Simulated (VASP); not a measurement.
# Bands of HgS along high-symmetry lines, by element

Metacinnabar (HgS) in the cubic space group F4̄3m, a = 5.852 Å. Calculated in VASP with the TB-mBJ functional (a plane-wave cutoff of 350 eV and 6 × 6 × 6 k-points). The size of the dots shows how much of each state lies on each element, as shares of the weight projected on atoms.

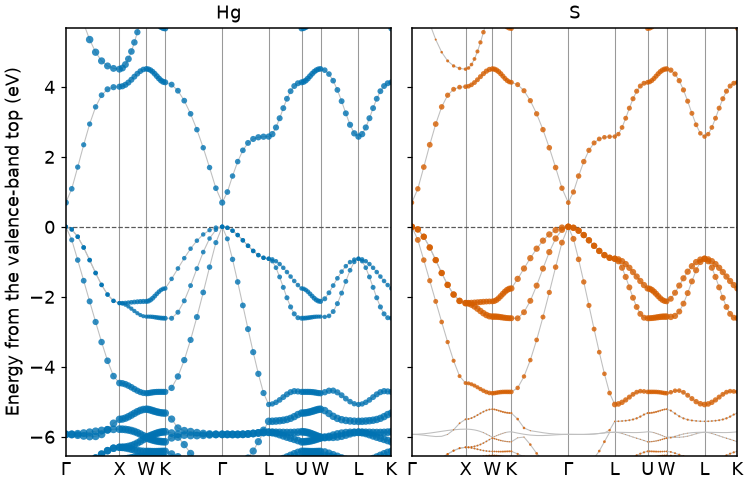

At the valence-band top, at Γ, 67 % of the weight lies on S and 33 % on Hg. At the conduction-band bottom, at Γ, 63 % of the weight lies on Hg and 37 % on S. Both band edges lie at Γ on this path. The smallest gap on the path, 0.69 eV, is a vertical one to within 0.01 eV. Spin–orbit coupling is left out; with Hg in the crystal it would split and shift some of these bands, gaps included.

Cost of the run (VASP, SCF and bands, TB-mBJ, HgS, 2 atoms, k-mesh 6×6×6, cutoff 350 eV): 41 s of wall time on 4 MPI ranks of AMD EPYC 7R43 (Zen 3), shared host.
